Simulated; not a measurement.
# AlGaH₂ (triplet): from Hartree-Fock to the top rungs, cc-pVDZ, part 2 of 2

Gaussian basis; cc-pVDZ, core rule «outside noble gas», up to 19 orbitals frozen.

### Step 9. CCSDTQ on ROHF

Input file in.yaml:

```yaml
crystal:
  periodic: [false, false, false]
  atoms:
    - {symbol: Al, position_ang: [0.000000, 0.000000, 1.818997]}
    - {symbol: Ga, position_ang: [0.000000, 0.000000, -0.664806]}
    - {symbol: H, position_ang: [0.000000, 1.407254, -1.352806]}
    - {symbol: H, position_ang: [0.000000, -1.407254, -1.352806]}
basis:
  gaussian: {orbitals: cc-pVDZ}
magnetization: {spin_polarized: false, initial_magnetization: 2}
correlation: {method: ccsdtq, electrons: outside_noble_gas}
```

Run with:

```sh
$ dft run in.yaml --threads 2 --pin off --events-out ev --progress --plain --max-ram 24576MiB --backend cuda --devices 0, --max-vram 18GiB
```

What it wrote, shortened:

```text
Functional definition: HF
  name "HF"
  cite "Fock, Z. Phys. 61, 126 (1930) doi:10.1007/BF01340294"
  parent pbe
[...]
1077 factors; integrals over basis functions are off by at most 1.9e-7 eV
[...]
mean field -58946.13694637 eV, -2166.2305776526 hartree, gradient 1.9e-6 eV, S^2 2.000000; 11 other end points of the search recorded, 0 dependent functions left out
[...]
determinant -58946.13694637 eV, -2166.2305776526 hartree, with singles and doubles -58949.78364013 eV, -2166.3645911763 hartree
determinant -58945.58664146 eV, -2166.2103543201 hartree, with singles and doubles -58949.02779073 eV, -2166.3368142231 hartree
determinant -58944.03777256 eV, -2166.1534344377 hartree, with singles and doubles -58947.94766494 eV, -2166.2971203325 hartree
determinant -58943.28237497 eV, -2166.1256740884 hartree, with singles and doubles -58947.23609088 eV, -2166.2709704680 hartree
19 core orbitals not correlated: weight in the atoms' cores, before any rotation towards them, 0.999 or more for the frozen orbitals, at most 0.001 for the correlated occupied ones
reference -58946.13694637 eV, -2166.2305776526 hartree; 5, 3 occupied and 31, 33 virtual orbitals, 1077 factors
second order -2.71897307 eV of doubles, -0.04612941 eV of singles
cycle   1  -3.35269141 eV  change   -5.9e-1 eV  update   8.3e-2
[...]
cycle  19  -3.80493832 eV  change   -5.0e-7 eV  update   5.3e-7
Total energy: -58949.94188469 eV, -2166.3704065567 hartree
```

It took 57 s on 1 × H100 (card shared with other runs) with 2 threads of AMD EPYC 7R13, shared host; peak host memory 0.85 GiB.

From the report: correlation -3.8049 eV; T1 0.045; largest double amplitude 0.11.

### Step 10. CCSDTQ on UHF

Edit in.yaml of step 9 so:

```diff
@@ -9,3 +9,3 @@
   gaussian: {orbitals: cc-pVDZ}
-magnetization: {spin_polarized: false, initial_magnetization: 2}
+magnetization: {spin_polarized: true, initial_magnetization: 2}
 correlation: {method: ccsdtq, electrons: outside_noble_gas}
```

The command is unchanged.

What it wrote, shortened:

```text
Functional definition: HF
  name "HF"
  cite "Fock, Z. Phys. 61, 126 (1930) doi:10.1007/BF01340294"
  parent pbe
[...]
1077 factors; integrals over basis functions are off by at most 1.9e-7 eV
[...]
mean field -58946.22587734 eV, -2166.2338458053 hartree, gradient 2.5e-6 eV, S^2 2.016012; 11 other end points of the search recorded, 0 dependent functions left out
determinant -58946.22587734 eV, -2166.2338458053 hartree, with singles and doubles -58949.79209485 eV, -2166.3649018814 hartree
determinant -58945.65109105 eV, -2166.2127227989 hartree, with singles and doubles -58949.03245429 eV, -2166.3369856057 hartree
determinant -58944.37403903 eV, -2166.1657920026 hartree, with singles and doubles -58947.90740706 eV, -2166.2956408828 hartree
determinant -58943.40663761 eV, -2166.1302406563 hartree, with singles and doubles -58947.23907781 eV, -2166.2710802357 hartree
determinant -58942.95851272 eV, -2166.1137723702 hartree, with singles and doubles -58946.54440832 eV, -2166.2455516031 hartree
19 core orbitals not correlated: weight in the atoms' cores, before any rotation towards them, 0.999 or more for the frozen orbitals, at most 0.001 for the correlated occupied ones
reference -58946.22587734 eV, -2166.2338458053 hartree; 5, 3 occupied and 31, 33 virtual orbitals, 1077 factors
second order -2.68772148 eV of doubles, -0.00000000 eV of singles
cycle   1  -3.28066780 eV  change   -5.9e-1 eV  update   8.1e-2
[...]
cycle  18  -3.71867309 eV  change   -1.6e-7 eV  update   8.3e-7
Total energy: -58949.94455043 eV, -2166.3705045209 hartree
```

Wall time 53 s (1 × H100 (card shared with other runs) with 2 threads of AMD EPYC 7R13, shared host); peak host memory 0.85 GiB.

From the report: ⟨S²⟩ of the determinant 2.016 (pure triplet: 2.00); correlation -3.7187 eV; T1 0.033; largest double amplitude 0.10.

### Step 11. CASSCF and MRCISD+Q, 8 electrons in 10 orbitals

Edit in.yaml of step 10 so:

```diff
@@ -9,3 +9,3 @@
   gaussian: {orbitals: cc-pVDZ}
-magnetization: {spin_polarized: true, initial_magnetization: 2}
-correlation: {method: ccsdtq, electrons: outside_noble_gas}
+magnetization: {spin_polarized: false, initial_magnetization: 2}
+correlation: {method: fic_mrcisd_q, electrons: outside_noble_gas, active_space: {window: {electrons: 8, orbitals: 10}, shells: [{species: Al, l: s, shell: 3}, {species: Al, l: p, shell: 3}, {species: Ga, l: s, shell: 4}, {species: Ga, l: p, shell: 4}, {species: H, l: s, shell: 1}]}}
```

Same command.

What it wrote, shortened:

```text
Functional definition: HF
  name "HF"
  cite "Fock, Z. Phys. 61, 126 (1930) doi:10.1007/BF01340294"
  parent pbe
[...]
1077 factors; integrals over basis functions are off by at most 1.9e-7 eV
[...]
mean field -58946.13694637 eV, -2166.2305776526 hartree, gradient 1.9e-6 eV, S^2 2.000000; 8 other end points of the search recorded, 0 dependent functions left out
reference -58946.13694637 eV, -2166.2305776526 hartree; 24, 22 occupied and 31, 33 virtual orbitals, 1077 factors
state -58947.86615602 eV, -2166.2941249350 hartree
contracted CI cycle   1: correlation 0.00000000 eV, 0.0000000000 hartree, residual 9.33e0 eV
contracted CI cycle   2: correlation -1.87540798 eV, -0.0689199721 hartree, residual 1.99e0 eV
contracted CI cycle   3: correlation -1.96419548 eV, -0.0721828527 hartree, residual 4.59e-1 eV
contracted CI cycle   4: correlation -1.96836607 eV, -0.0723361189 hartree, residual 1.15e-1 eV
contracted CI cycle   5: correlation -1.96861103 eV, -0.0723451209 hartree, residual 2.77e-2 eV
contracted CI cycle   6: correlation -1.96862657 eV, -0.0723456919 hartree, residual 7.28e-3 eV
contracted CI cycle   7: correlation -1.96862761 eV, -0.0723457304 hartree, residual 1.79e-3 eV
contracted CI cycle   8: correlation -1.96862768 eV, -0.0723457328 hartree, residual 4.95e-4 eV
state -58947.86615602 eV, -2166.2941249350 hartree; corrected -58949.94650973 eV, -2166.3705765237 hartree
Total energy: -58949.94650973 eV, -2166.3705765237 hartree
Checks for a lower state left out: starts, orbital_swaps
```

It took 29 s on 1 × H100 (card shared with other runs) with 2 threads of AMD EPYC 7R13, shared host; peak host memory 0.87 GiB.

From the report: 11,000 determinants; active occupations 1.98, 1.97, 1.93, 1.00, 0.99, 0.03, 0.03, 0.03, 0.02, 0.02.

### Step 12. CASSCF and NEVPT2, 8 electrons in 10 orbitals

Input file in.yaml:

```yaml
crystal:
  periodic: [false, false, false]
  atoms:
    - {symbol: Al, position_ang: [0.000000, 0.000000, 1.818997]}
    - {symbol: Ga, position_ang: [0.000000, 0.000000, -0.664806]}
    - {symbol: H, position_ang: [0.000000, 1.407254, -1.352806]}
    - {symbol: H, position_ang: [0.000000, -1.407254, -1.352806]}
basis:
  gaussian: {orbitals: cc-pVDZ}
magnetization: {spin_polarized: false, initial_magnetization: 2}
correlation: {method: sc_nevpt2, electrons: outside_noble_gas, active_space: {window: {electrons: 8, orbitals: 10}, shells: [{species: Al, l: s, shell: 3}, {species: Al, l: p, shell: 3}, {species: Ga, l: s, shell: 4}, {species: Ga, l: p, shell: 4}, {species: H, l: s, shell: 1}]}}
```

Run with:

```sh
$ dft run in.yaml --threads 1 --pin off --events-out ev --progress --plain --max-ram 4096MiB --backend cpu
```

What it wrote:

```text
Functional definition: HF
  name "HF"
  cite "Fock, Z. Phys. 61, 126 (1930) doi:10.1007/BF01340294"
  parent pbe
  exchange = exact_x
  correlation = 0
1077 factors; integrals over basis functions are off by at most 1.9e-7 eV
mean field evaluation 1: about -58945.1461 eV, gradient 7.9e0 eV
mean field evaluation 2: about -58945.1517 eV, gradient 7.9e0 eV
mean field evaluation 4: about -58946.0471 eV, gradient 1.2e0 eV
mean field evaluation 8: about -58946.1371 eV, gradient 9.9e-2 eV
mean field evaluation 16: about -58945.5874 eV, gradient 4.8e-3 eV
mean field evaluation 32: about -58946.1360 eV, gradient 2.8e-1 eV
mean field -58946.13694637 eV, -2166.2305776526 hartree, gradient 1.9e-6 eV, S^2 2.000000; 8 other end points of the search recorded, 0 dependent functions left out
reference -58946.13694637 eV, -2166.2305776526 hartree; 24, 22 occupied and 31, 33 virtual orbitals, 1077 factors
state -58947.86615602 eV, -2166.2941249350 hartree
state -58947.86615602 eV, -2166.2941249350 hartree; corrected -58949.29923869 eV, -2166.3467897519 hartree
Total energy: -58949.29923869 eV, -2166.3467897519 hartree
Checks for a lower state left out: starts, orbital_swaps
```

Wall time 7.5 s (1 thread of AMD EPYC 7R13, shared host); peak memory 0.28 GiB.

From the report: 11,000 determinants; active occupations 1.98, 1.97, 1.93, 1.00, 0.99, 0.03, 0.03, 0.03, 0.02, 0.02.

### Step 13. How many determinants matter

Natural occupations of the CASSCF valence state about the gap (report; correlated orbitals 1 to 10): 1.979, 1.968, 1.928, 1.001, 0.986, 0.035, 0.034, 0.034, 0.019, 0.017. The count of effectively unpaired electrons, Σ n²(2 − n)², is 2.04; a single determinant of this spin has 2.

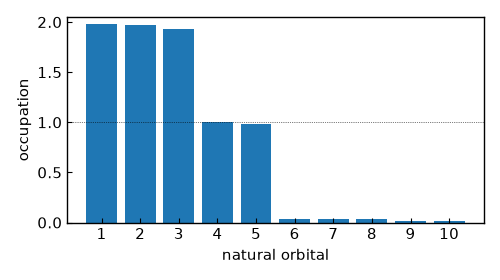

Natural occupations of the CASSCF valence state.

### Step 14. All levels against the top one

The yardstick is UCCSDTQ, where the cluster series has nearly closed. Rows without a time come out of other runs: HF, MP2 and CCSD of CCSD(T), CCSDT of CCSDT(Q), CASSCF and MRCISD of the multireference runs.

Differences are taken before rounding.

```tsv
method	energy from the lowest RHF (kcal/mol)	from UCCSDTQ (kcal/mol)	time
RHF	0.00	+87.81	
UHF	-2.05	+85.76	
RMP2	-63.76	+24.04	
UMP2	-64.03	+23.78	
RCCSD	-84.09	+3.71	
UCCSD	-84.30	+3.51	
RCCSD(T)	-86.73	+1.08	6 s
UCCSD(T)	-86.80	+1.01	6.5 s
BCCD(T)	-86.79	+1.02	6 s
RCCSDT	-87.58	+0.23	
UCCSDT	-87.65	+0.16	
RCCSDT(Q)	-87.71	+0.09	15 s
UCCSDT(Q)	-87.78	+0.03	15 s
RCCSDTQ	-87.75	+0.06	57 s (GPU)
UCCSDTQ	-87.81	0	53 s (GPU)
CASSCF valence	-39.88	+47.93	
NEVPT2 valence	-72.93	+14.88	7.5 s
MRCISD valence	-85.28	+2.53	
MRCISD+Q valence	-87.85	-0.05	29 s (GPU)
```

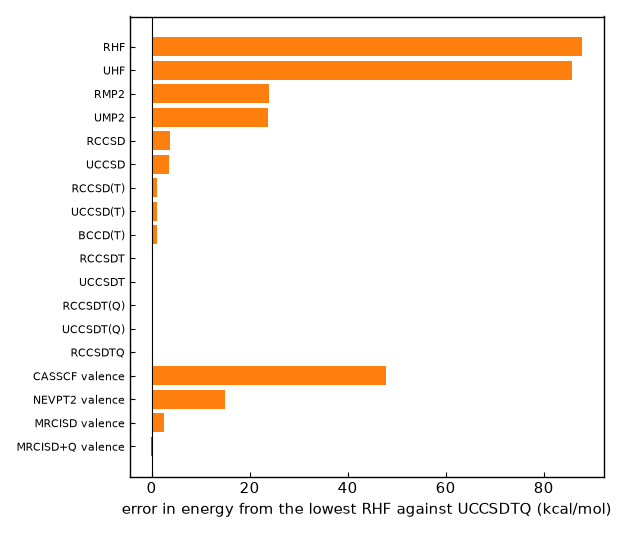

Deviations from UCCSDTQ, method by method.

Some runs used a GPU and others CPU threads alone; cost is compared among the CPU runs only.

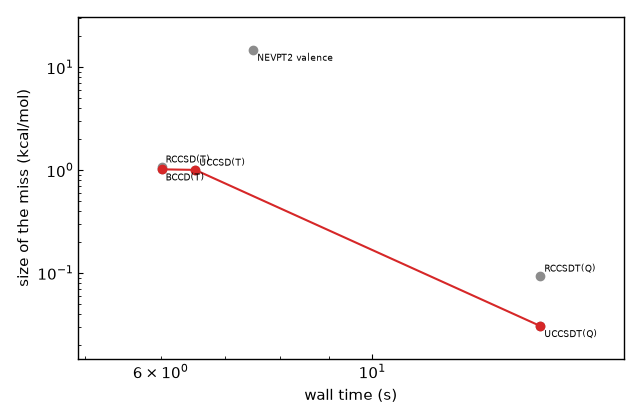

Miss against cost. Red marks the levels that no quicker level drawn beats. Times are from a shared host.

Not comparable, so not listed: CISD (they don't share determinant, frozen orbitals or solution with the rows shown, or repeat one).

With the free atoms at the same levels and basis (separate runs), the atomisation energy is 5.818 eV at UCCSDTQ, 5.792 eV at RCCSD(T), 5.791 eV at UCCSD(T), 4.695 eV at RHF.

### Step 15. What came out

This closing draws on all 2 parts.

```
                         quantity                                                            value
     UCCSDTQ below the RHF energy                                                       -3.8077 eV
                RMP2 from UCCSDTQ                                                  +24.04 kcal/mol
                UMP2 from UCCSDTQ                                                  +23.78 kcal/mol
               RCCSD from UCCSDTQ                                                   +3.71 kcal/mol
            RCCSD(T) from UCCSDTQ                                                   +1.08 kcal/mol
            UCCSD(T) from UCCSDTQ                                                   +1.01 kcal/mol
           RCCSDT(Q) from UCCSDTQ                                                   +0.09 kcal/mol
           UCCSDT(Q) from UCCSDTQ                                                   +0.03 kcal/mol
      NEVPT2 valence from UCCSDTQ                                                  +14.88 kcal/mol
    MRCISD+Q valence from UCCSDTQ                                                   -0.05 kcal/mol
levels within 1 kcal/mol (43 meV)  RCCSDT, UCCSDT, RCCSDT(Q), UCCSDT(Q), RCCSDTQ, MRCISD+Q valence
                    T1 diagnostic                                                            0.041
   effectively unpaired electrons                                                             2.04
```

What this shows: RCCSD(T) lands +1.08 kcal/mol from the yardstick (1.2 % of the correlation energy). The occupations are near whole numbers, but T1 = 0.041 shows that the orbitals relax strongly. Of the multireference levels listed MRCISD+Q valence comes nearest in total energy (-0.05 kcal/mol), which doesn't show that its space is the better one. These misses are within one basis, not against nature; the frozen cores of restricted and unrestricted runs differ, which can shift their rows.

For cost: UCCSDT(Q) gets within 0.03 kcal/mol in 15 s; the quickest level in the cost chart, BCCD(T), takes 6 s and misses by 1.02 kcal/mol.
